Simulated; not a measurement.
The phonon branches computed for LaMg (Pm-3m), space group Pm-3m.

Computed with an electronic-structure code: DFT PBEsol, scalar-relativistic, plane waves, PAW; PAW set soft_1. Run with cutoff 420 eV, 12×12×12 k-mesh, 4×4×4 q-mesh, Methfessel-Paxton occupations, smearing width 0.2 eV, volume 0.97 of the rest volume, PAW set soft 1. The program's warnings: eigensolver not converged. With no gap, or one that is small against the smearing, the frequencies hang on the k mesh and the smearing, most of all near Kohn anomalies. The phonon runs are without spin polarisation, although the cell has an odd electron count. Spin-orbit coupling is left out, which can matter for the heavy elements here. The PAW files were made for PBE and serve the other functionals too.

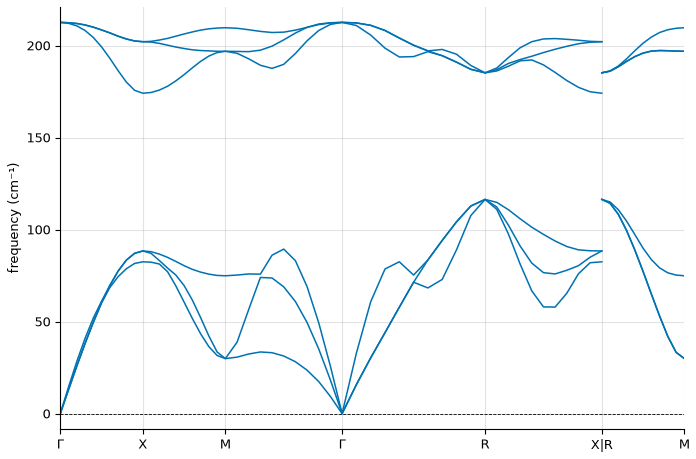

Phonon branches along the path.

Describe the result.

On this path the spectrum ends at 213 cm⁻¹ (at Γ). No branch goes imaginary on this path. With 2 atoms in the cell there are 6 branches, three of them acoustic and zero at Γ. The masses differ by a factor of 5.7 (La against Mg): the 3 top branches, three for each Mg, split off, and on this path no mode lies between 116 and 174 cm⁻¹.

The run (DFPT phonons, PBEsol, LaMg, 2 atoms, k-mesh 12×12×12, cutoff 420 eV, q-mesh 4×4×4) took 6.6 min on 4 threads of Intel Xeon Platinum 8488C (Sapphire Rapids), shared host.

[Hosts, paths, dates, database ids (printed as entryN), source tags and the programs' standing remarks are cut or masked in the printed files.]
